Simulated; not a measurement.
## Si₃N₄: geometry relaxation (part 1 of 2)

The run: geometry relaxation of Si₃N₄ (P6₃/m, 14 atoms in the cell). Method and program: DFT, PBE, plane-wave PAW, default files, scalar-relativistic, PAW set soft_1, no spin polarisation.

The structure derives from an entry of the Crystallography Open Database. It belongs to a series of runs on one base structure; here: ions relaxed at fixed cell. Figures and captions count atoms from 1; the log counts them from 0 in places.

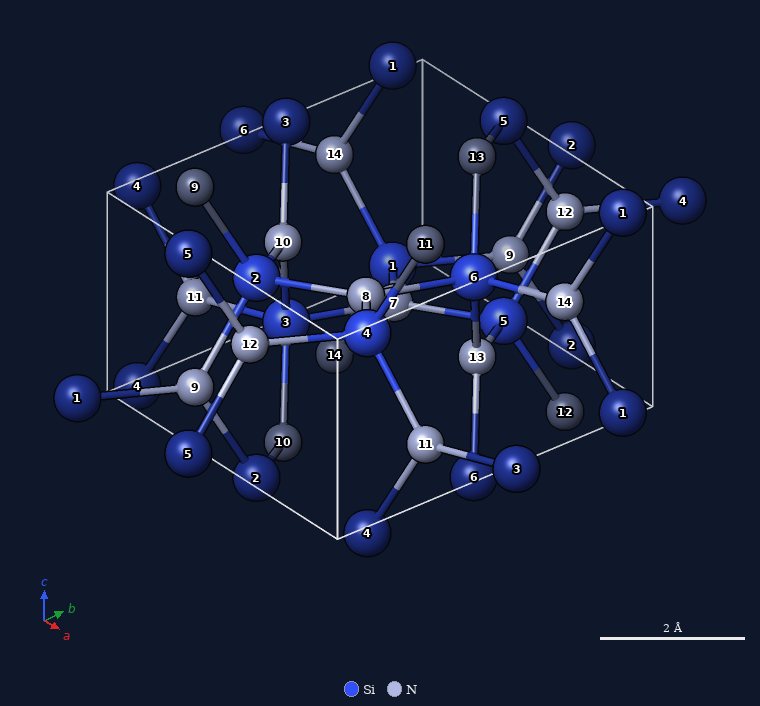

The input geometry (ball-and-stick view of the cell of the calculation, seen slightly off an axis; neighbours outside the cell are drawn fainter; atoms are numbered from 1 in the order of the input).

### Key numbers

- outcome: converged
- space group (tolerance 0.01 Å): P6₃/m (176)
- electrons treated: 64
- free energy: −6901.7989 eV
- Fermi energy: 10.362 eV
- gap on the k-point mesh: 4.32 eV
- pressure: 3.97 GPa
- final volume: 146.39 Å³
- field gradient V_zz (10²¹ V/m²): Si 0.96, Si 0.96, Si 0.96, Si 0.96, Si 0.96, Si 0.96, N −4.95, N −4.95 (the first 8 of 14 sites)
- largest force (length of the vector) at the end: 0.001 eV/Å
- final cell: a = 7.617 Å, b = 7.617 Å, c = 2.913 Å, α = 90.00°, β = 90.00°, γ = 120.00°
- hardware: 2 threads of Arm Neoverse N1, 54 GiB of memory available, shared host
- wall time: 45 s (CPU time 87 s)
- peak memory: 0.48 GiB

### Remarks

The program warns: the SCF threshold is looser than advised for the printed stress.

### Input file
```yaml
crystal:
  lattice:
    - [7.617, 0.0, 0.0]
    - [-3.8085, 6.5965155006, 0.0]
    - [0.0, 0.0, 2.9134]
  atoms:
    - { symbol: Si, position: [0.1784, 0.7749, 0.25] }
    - { symbol: Si, position: [0.4035, 0.1784, 0.75] }
    - { symbol: Si, position: [0.2251, 0.4035, 0.25] }
    - { symbol: Si, position: [0.8216, 0.2251, 0.75] }
    - { symbol: Si, position: [0.5965, 0.8216, 0.25] }
    - { symbol: Si, position: [0.7749, 0.5965, 0.75] }
    - { symbol: "N", position: [0.3333333333, 0.6666666667, 0.25] }
    - { symbol: "N", position: [0.6666666667, 0.3333333333, 0.75] }
    - { symbol: "N", position: [0.3359, 0.0328, 0.25] }
    - { symbol: "N", position: [0.3031, 0.3359, 0.75] }
    - { symbol: "N", position: [0.9672, 0.3031, 0.25] }
    - { symbol: "N", position: [0.6641, 0.9672, 0.75] }
    - { symbol: "N", position: [0.6969, 0.6641, 0.25] }
    - { symbol: "N", position: [0.0328, 0.6969, 0.75] }
kpoints:
  mp_grid: { grid: [4, 4, 9] }
scf:
  occupations: { method: fermi_dirac, width: 0.01 }
hamiltonian:
  xc: pbe
  pseudopotentials: { kind: paw, paw: { folder: soft_1 } }
output:
  forces: true
  stress: true
  populations: true
  efg:
    quadrupole_moments_barn: { "N": 0.02044 }
    contact_densities: true
  write_density: true
  write_potential: true
  elf: true
  volumetric_format: npy
relax:
  f_tol: 0.02
  max_steps: 60
```

Launch command:
```bash
dft run input.yaml --threads 2 --pin off --max-ram 4096MiB --backend cpu --events-out ev --progress --plain --runs-dir out
```

### The program's output
```
Warning: output.stress: scf.convergence.dr2_threshold = 1e-7 eV (the SCF's general default) is looser than the 1.4e-9 eV advised for a printed stress (1e-10 eV for each atom of the cell: 14). What an SCF threshold leaves in a stress goes as its square root, and in the free energy as the threshold itself, and one threshold admits the most on a small cell: of the crystals measured, under no hybrid functional and no lock of the moments, on runs that ended without the residual-converged pass, on stresses that held no estimate of that error, the worst erred by over 100 MPa in a component at 1e-7 eV an atom and by under 5 at 1e-10. Every solve of this run answers to scf.convergence.dr2_threshold, and the tensor of one is reported: a single SCF on the reported geometry and on this run's grids (its basis.xc_grid and basis.ecutrho_ratio typed), with scf.convergence.dr2_threshold at 1.4e-9 eV or tighter, prints it and tightens no other solve. Else set scf.convergence.dr2_threshold to 1.4e-9 eV or tighter. The threshold is an SCF's pass mark: one that does not reach it within its budget of iterations ends unconverged, or closes short of it on a stop that the run arms, and scf.convergence.dr2_threshold's page says what that costs each kind of run
Engine: dft, aarch64-unknown-linux-gnu
Pseudopotentials: kind: paw
Pseudopotential: Si, paw, valence charge 4, recommended cutoff 420 eV (normal), [file]
Pseudopotential: N, paw, valence charge 5, recommended cutoff 420 eV (normal), [file]
Functional definition: PBE
  parameter kappa = 0.804
  parameter beta = 0.06672455060314922
  exchange = pbe_x(kappa = kappa, mu = beta*pi^2/3)
  correlation = pbe_c(beta = beta)
Crystal: 14 atoms, lattice volume = 146.386 Å³
Basis set: ecut = 420 eV, 2859 PW (Γ), exchange–correlation on 108×108×40 points (8 copies of the dense FFT grid, shifted against one another)
Bands: 46, of which v1, the nominal top of the filled ones, is band 32 counted from 1 (31 counted from 0)
Symmetry: 12 space group operations
Space group: P63/m (ITA 176), of the structure as read, at distance tolerance 5.3e-5 Å
k-points: 20 of 144
Non-local potential: Si, projectors of the file, l = 0: 2, l = 1: 2, l = 2: 1
Non-local potential: N, projectors of the file, l = 0: 2, l = 1: 2, l = 2: 1
PAW form: soft (Blöchl's): semilocal exchange-correlation on the pseudo side does not see the compensation charge
PAW one-centre angular grid: Si, 110 points (default); XC on 64 Gauss nodes
PAW one-centre angular grid: N, 110 points (default); XC on 64 Gauss nodes
Initial density: superposition of atomic densities (chi_scale 0.1, normalization cell, long waves kept (reshape's long-wave potential 0.06 eV rms))
Initial wavefunctions: pseudopotential atomic-orbital guess
Functional: x = pbe(κ = 0.804, μ = 0.2195149727645171), c = pbe(β = 0.06672455060314922)
SCF iter   1: F=—  HF=-6913.110357 eV  |F-HF|=—  |Δ(HF+E_count)|=         —  Δρ=1.56e-1  dr2=3.74e1  ethr=3.10e-3  ⟨swp⟩=6.8  Hψ=4415  notcnv=0  defer=24
preconditioner: auto → Resta (q_TF=auto, 2.377 Å⁻¹)  ε∞=3.5  [insulator: Δε(μ)=5.894 eV  Ē_g=15.461 eV  σ=0.010 eV  W_gap=1.00  n_scr=32 (ndim 8)  ℏωp=24.6 eV  f_vac=0.009  D(μ)=0.00/eV (n_scr^D=0)  ε∞_Penn≈3.5]
SCF iter   2: F=—  HF=-6901.890290 eV  |F-HF|=—  |Δ(HF+E_count)|=    1.12e1  Δρ=4.95e-2  dr2=2.08e0  ethr=3.10e-3  ⟨swp⟩=3.9  Hψ=2433  notcnv=0  defer=160
SCF iter   3: F=—  HF=-6901.636809 eV  |F-HF|=—  |Δ(HF+E_count)|=   2.53e-1  Δρ=2.49e-2  dr2=5.10e-1  ethr=3.10e-3  ⟨swp⟩=1.2  Hψ=1023  notcnv=0  defer=160
SCF iter   4: F=—  HF=-6901.619251 eV  |F-HF|=—  |Δ(HF+E_count)|=   1.76e-2  Δρ=2.15e-3  dr2=8.25e-3  ethr=7.96e-4  ⟨swp⟩=2.3  Hψ=969  notcnv=0  defer=160
SCF iter   5: F=—  HF=-6901.626383 eV  |F-HF|=—  |Δ(HF+E_count)|=   7.13e-3  Δρ=1.02e-3  dr2=1.48e-3  ethr=1.29e-5  ⟨swp⟩=3.1  Hψ=1731  notcnv=0  defer=160
SCF iter   6: F=—  HF=-6901.626520 eV  |F-HF|=—  |Δ(HF+E_count)|=   1.36e-4  Δρ=4.24e-4  dr2=3.05e-4  ethr=2.31e-6  ⟨swp⟩=2.5  Hψ=1445  notcnv=0  defer=160
SCF iter   7: F=—  HF=-6901.626587 eV  |F-HF|=—  |Δ(HF+E_count)|=   6.78e-5  Δρ=1.01e-4  dr2=1.85e-5  ethr=4.77e-7  ⟨swp⟩=2.0  Hψ=1396  notcnv=0  defer=160
SCF iter   8: F=-6901.626627 eV  HF=-6901.626625 eV  |F-HF|=1.69e-6  |Δ(HF+E_count)|=   3.80e-5  Δρ=2.11e-5  dr2=8.24e-7  ethr=1.56e-8  ⟨swp⟩=11.5  Hψ=7681  notcnv=0
SCF 1 converged in 8 iterations: F = -6901.626627 eV  dr2 = 8.24e-7
  Residual-converged pass: ⟨swp⟩=1.1  Hψ=1002  notcnv=0  max |occ|·‖R‖ = 6.9e-9 eV (tolerance 1.0e-8 eV)  dr2=8.24e-7  dr2_onsite=1.18e-8  max |Δocc| = 0.0e0
  greatest PAW one-centre occupation: 0.792 electrons in one spin orbital (limit 2), on the N atom at site 13 (counted from 0), in its partial waves of l = 0
relax step   1: F+E_penalty+E_count = -6901.62662716 eV  Δ(F+E_penalty+E_count) = +0.000e0 eV  max|allowed force component| = 1.170e0 eV/Å  Δτ_max = 0.0000 Å  (8 SCF iters, dr2 threshold 1.00e-5 eV, accepted)
Initial density: handed on by an earlier stage of this run
Initial wavefunctions: those handed on with the density
iter 1 solved again at ethr=5.46e-5 eV; its pass at ethr=3.10e-3 eV (dr2=3.49e-2 eV) is discarded
SCF iter   1: F=—  HF=-6901.767562 eV  |F-HF|=—  |Δ(HF+E_count)|=         —  Δρ=4.37e-3  dr2=3.65e-2  ethr=5.46e-5  ⟨swp⟩=2.2  Hψ=3301  notcnv=0  defer=163
preconditioner: auto → Resta (q_TF=auto, 2.377 Å⁻¹)  ε∞=3.9  [insulator: Δε(μ)=4.247 eV  Ē_g=14.304 eV  σ=0.010 eV  W_gap=1.00  n_scr=32 (ndim 8)  ℏωp=24.6 eV  f_vac=0.036  D(μ)=0.00/eV (n_scr^D=0)  ε∞_Penn≈3.9]
SCF iter   2: F=—  HF=-6901.758752 eV  |F-HF|=—  |Δ(HF+E_count)|=   8.81e-3  Δρ=2.16e-3  dr2=7.95e-3  ethr=5.46e-5  ⟨swp⟩=3.0  Hψ=1331  notcnv=0  defer=163
SCF iter   3: F=—  HF=-6901.756689 eV  |F-HF|=—  |Δ(HF+E_count)|=   2.06e-3  Δρ=2.41e-4  dr2=6.38e-5  ethr=1.24e-5  ⟨swp⟩=3.0  Hψ=1484  notcnv=0  defer=163
SCF iter   4: F=-6901.756693 eV  HF=-6901.756696 eV  |F-HF|=3.12e-6  |Δ(HF+E_count)|=   7.47e-6  Δρ=7.44e-5  dr2=6.67e-6  ethr=9.97e-8  ⟨swp⟩=11.2  Hψ=8049  notcnv=0
SCF 2 converged in 4 iterations: F = -6901.756693 eV  dr2 = 6.67e-6
  greatest PAW one-centre occupation: 0.792 electrons in one spin orbital (limit 2), on the N atom at site 7 (counted from 0), in its partial waves of l = 0
relax step   2: F+E_penalty+E_count = -6901.75669319 eV  Δ(F+E_penalty+E_count) = -1.301e-1 eV  max|allowed force component| = 6.004e-1 eV/Å  Δτ_max = 0.0283 Å  (4 SCF iters, dr2 threshold 8.55e-5 eV, accepted)
SCF iter   1: F=—  HF=-6901.800552 eV  |F-HF|=—  |Δ(HF+E_count)|=         —  Δρ=2.83e-3  dr2=1.08e-2  ethr=2.10e-4  ⟨swp⟩=4.2  Hψ=2375  notcnv=0  defer=163
preconditioner: auto → Resta (q_TF=auto, 2.377 Å⁻¹)  ε∞=3.9  [insulator: Δε(μ)=4.312 eV  Ē_g=14.306 eV  σ=0.010 eV  W_gap=1.00  n_scr=32 (ndim 8)  ℏωp=24.6 eV  f_vac=0.036  D(μ)=0.00/eV (n_scr^D=0)  ε∞_Penn≈3.9]
SCF iter   2: F=—  HF=-6901.797565 eV  |F-HF|=—  |Δ(HF+E_count)|=   2.99e-3  Δρ=1.28e-3  dr2=2.52e-3  ethr=1.69e-5  ⟨swp⟩=3.0  Hψ=1642  notcnv=0  defer=163
SCF iter   3: F=—  HF=-6901.796947 eV  |F-HF|=—  |Δ(HF+E_count)|=   6.17e-4  Δρ=3.73e-4  dr2=1.53e-4  ethr=3.93e-6  ⟨swp⟩=2.4  Hψ=1335  notcnv=0  defer=163
SCF iter   4: F=-6901.796925 eV  HF=-6901.796925 eV  |F-HF|=6.19e-7  |Δ(HF+E_count)|=   2.28e-5  Δρ=9.96e-5  dr2=1.60e-5  ethr=3.52e-8  ⟨swp⟩=9.7  Hψ=7435  notcnv=0
SCF 3 converged in 4 iterations: F = -6901.796925 eV  dr2 = 1.60e-5
  greatest PAW one-centre occupation: 0.794 electrons in one spin orbital (limit 2), on the N atom at site 7 (counted from 0), in its partial waves of l = 0
relax step   3: F+E_penalty+E_count = -6901.79692518 eV  Δ(F+E_penalty+E_count) = -4.023e-2 eV  max|allowed force component| = 1.260e-1 eV/Å  Δτ_max = 0.0177 Å  (4 SCF iters, dr2 threshold 2.25e-5 eV, accepted)
SCF iter   1: F=—  HF=-6901.798943 eV  |F-HF|=—  |Δ(HF+E_count)|=         —  Δρ=9.60e-4  dr2=6.39e-4  ethr=2.35e-5  ⟨swp⟩=3.4  Hψ=2155  notcnv=0  defer=163
preconditioner: auto → Resta (q_TF=auto, 2.377 Å⁻¹)  ε∞=3.9  [insulator: Δε(μ)=4.319 eV  Ē_g=14.304 eV  σ=0.010 eV  W_gap=1.00  n_scr=32 (ndim 8)  ℏωp=24.6 eV  f_vac=0.036  D(μ)=0.00/eV (n_scr^D=0)  ε∞_Penn≈3.9]
SCF iter   2: F=—  HF=-6901.798667 eV  |F-HF|=—  |Δ(HF+E_count)|=   2.76e-4  Δρ=5.07e-4  dr2=1.69e-4  ethr=9.98e-7  ⟨swp⟩=2.6  Hψ=1546  notcnv=0  defer=163
SCF iter   3: F=—  HF=-6901.798687 eV  |F-HF|=—  |Δ(HF+E_count)|=   2.04e-5  Δρ=1.54e-4  dr2=2.41e-5  ethr=2.64e-7  ⟨swp⟩=2.6  Hψ=1430  notcnv=0  defer=163
SCF iter   4: F=-6901.798687 eV  HF=-6901.798687 eV  |F-HF|=2.74e-7  |Δ(HF+E_count)|=   6.55e-7  Δρ=2.54e-5  dr2=5.05e-7  ethr=1.55e-9  ⟨swp⟩=8.8  Hψ=6793  notcnv=0
SCF 4 converged in 4 iterations: F = -6901.798687 eV  dr2 = 5.05e-7
  greatest PAW one-centre occupation: 0.793 electrons in one spin orbital (limit 2), on the N atom at site 7 (counted from 0), in its partial waves of l = 0
relax step   4: F+E_penalty+E_count = -6901.79868699 eV  Δ(F+E_penalty+E_count) = -1.762e-3 eV  max|allowed force component| = 2.641e-2 eV/Å  Δτ_max = 0.0072 Å  (4 SCF iters, dr2 threshold 9.93e-7 eV, accepted)
SCF iter   1: F=—  HF=-6901.799161 eV  |F-HF|=—  |Δ(HF+E_count)|=         —  Δρ=3.82e-4  dr2=2.29e-4  ethr=1.08e-6  ⟨swp⟩=3.0  Hψ=2083  notcnv=0  defer=163
preconditioner: auto → Resta (q_TF=auto, 2.377 Å⁻¹)  ε∞=3.9  [insulator: Δε(μ)=4.321 eV  Ē_g=14.305 eV  σ=0.010 eV  W_gap=1.00  n_scr=32 (ndim 8)  ℏωp=24.6 eV  f_vac=0.036  D(μ)=0.00/eV (n_scr^D=0)  ε∞_Penn≈3.9]
SCF iter   2: F=—  HF=-6901.799108 eV  |F-HF|=—  |Δ(HF+E_count)|=   5.30e-5  Δρ=1.79e-4  dr2=4.11e-5  ethr=3.58e-7  ⟨swp⟩=2.1  Hψ=1459  notcnv=0  defer=163
SCF iter   3: F=—  HF=-6901.798870 eV  |F-HF|=—  |Δ(HF+E_count)|=   2.38e-4  Δρ=4.97e-5  dr2=2.24e-6  ethr=6.42e-8  ⟨swp⟩=2.0  Hψ=1230  notcnv=0  defer=163
SCF iter   4: F=—  HF=-6901.798870 eV  |F-HF|=—  |Δ(HF+E_count)|=   2.05e-7  Δρ=1.44e-5  dr2=2.23e-7  ethr=3.50e-9  ⟨swp⟩=2.0  Hψ=1320  notcnv=0  defer=163
SCF iter   5: F=-6901.798870 eV  HF=-6901.798870 eV  |F-HF|=3.89e-9  |Δ(HF+E_count)|=   7.03e-8  Δρ=2.30e-6  dr2=8.21e-9  ethr=1.56e-10  ⟨swp⟩=9.1  Hψ=5699  notcnv=0
SCF 5 converged in 5 iterations: F = -6901.798870 eV  dr2 = 8.21e-9
relax step   5: F+E_penalty+E_count = -6901.79886976 eV  Δ(F+E_penalty+E_count) = -1.828e-4 eV  max|allowed force component| = 1.294e-3 eV/Å  Δτ_max = 0.0022 Å  (5 SCF iters, accepted)
```

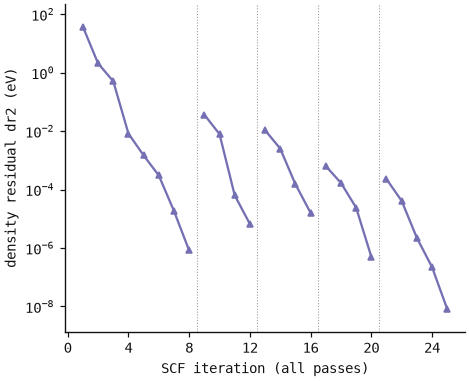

Convergence of the self-consistent field: density residual dr2 against the SCF iteration. The dotted lines part the SCF passes of the relaxation: geometry steps, rejected trials and re-solves on a re-selected basis. The 5 passes take 4 to 8 iterations each, 25 in all.

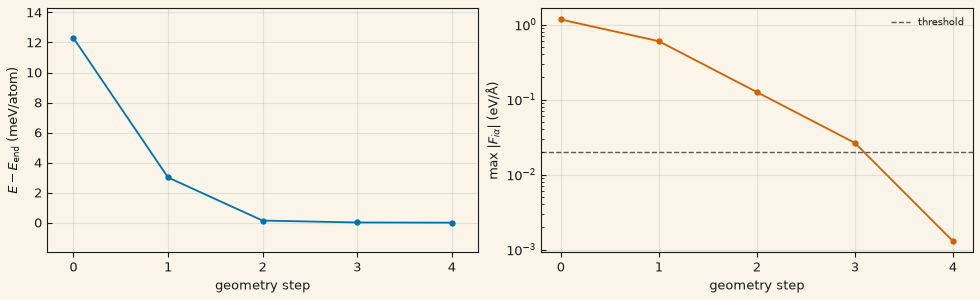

Progress of the relaxation, step by step (the first geometry is step 0 here and step 1 in the log).

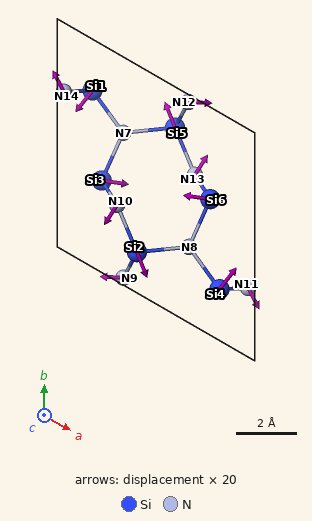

The starting structure with the displacements as pink arrows, magnified 20 times (ball-and-stick view of the cell of the calculation, along the c axis). The largest moves, 0.046 Å, are those of Si1, Si2, Si3, Si4, Si5 and Si6. Largest moves by element: Si 0.046 Å, N 0.040 Å. The lattice vectors keep their values. Among the contacts that change: Si1–N9 1.715 → 1.739 Å, Si1–N7 1.745 → 1.733 Å, Si1–N14 1.745 → 1.740 Å. Among the angles that change: N12–Si5–N13 110.6° → 107.9°, N7–Si5–N12 107.7° → 110.3°. The space group stays P6_3/m (No. 176). The energy falls by 12.3 meV per atom in 4 geometry steps. Largest force component: 1.2 eV/Å at the start, 0.0013 eV/Å at the end. (Atoms are counted from 1 in the order of the input.)

```
NSCF: frozen V_eff on 20 k-points
the band table was solved once a step of the walk had ended and its energy, with any forces and stress, was formed, with the checks that follow a solve (5651 applications of the Hamiltonian). They found nothing against the state; the energy, forces and stress were not computed again (output.eigenvalues in the input reference)
SCF converged after 5 iterations
Free energy (F): -6901.798870 eV
Harris-Foulkes:  -6901.798870 eV  (|F-HF|=3.89e-9)
Internal energy: -6901.798870 eV  (E = F + TS)
E sigma→0 (E₀):  -6901.798870 eV
Fermi energy:    10.362092 eV
--- Per-component energies (eV) ---
  E_band       = 60.338659
  E_kinetic    = 1333.797933
  E_local      = -2032.076326  (includes V_loc(G=0)·N_el)
  E_nonlocal   = 405.243098
  E_hartree    = 719.182828
  E_xc         = -828.094519
  E_vxc        = -907.850586  (∫ρ·V_xc dr)
  E_paw        = -4098.679143  (= ΣΔE_a)
  E_vpaw       = -177.148838  (= ΣTr[D̂ρ^β])
  E_aug_tail   = 0.007486  (compensation charges beyond the density's cutoff)
  E_ewald      = -2401.180226
  E_smearing   = -0.000000  (= −TS)
  E_closure    = -0.000000  (closes the sum)
  Σ components = -6901.798870   (vs F -6901.798870, Δ=0.00e0)
--- Forces (eV/Å), atoms counted from 1 ---
  atom   1  Si    -0.00031115     0.00064677     0.00000000
  atom   2  Si    -0.00071569     0.00005392     0.00000000
  atom   3  Si    -0.00040454    -0.00059285     0.00000000
  atom   4  Si     0.00031115    -0.00064677     0.00000000
  atom   5  Si     0.00071569    -0.00005392     0.00000000
  atom   6  Si     0.00040454     0.00059285     0.00000000
  atom   7  N      0.00000000     0.00000000     0.00000000
  atom   8  N     -0.00000000    -0.00000000     0.00000000
  atom   9  N     -0.00065924    -0.00111368     0.00000000
  atom  10  N      0.00063486    -0.00112776     0.00000000
  atom  11  N      0.00129410    -0.00001407     0.00000000
  atom  12  N      0.00065924     0.00111368     0.00000000
  atom  13  N     -0.00063486     0.00112776     0.00000000
  atom  14  N     -0.00129410     0.00001407     0.00000000
  max |Σ_I F_I| component: 2.17e-19 eV/Å
```
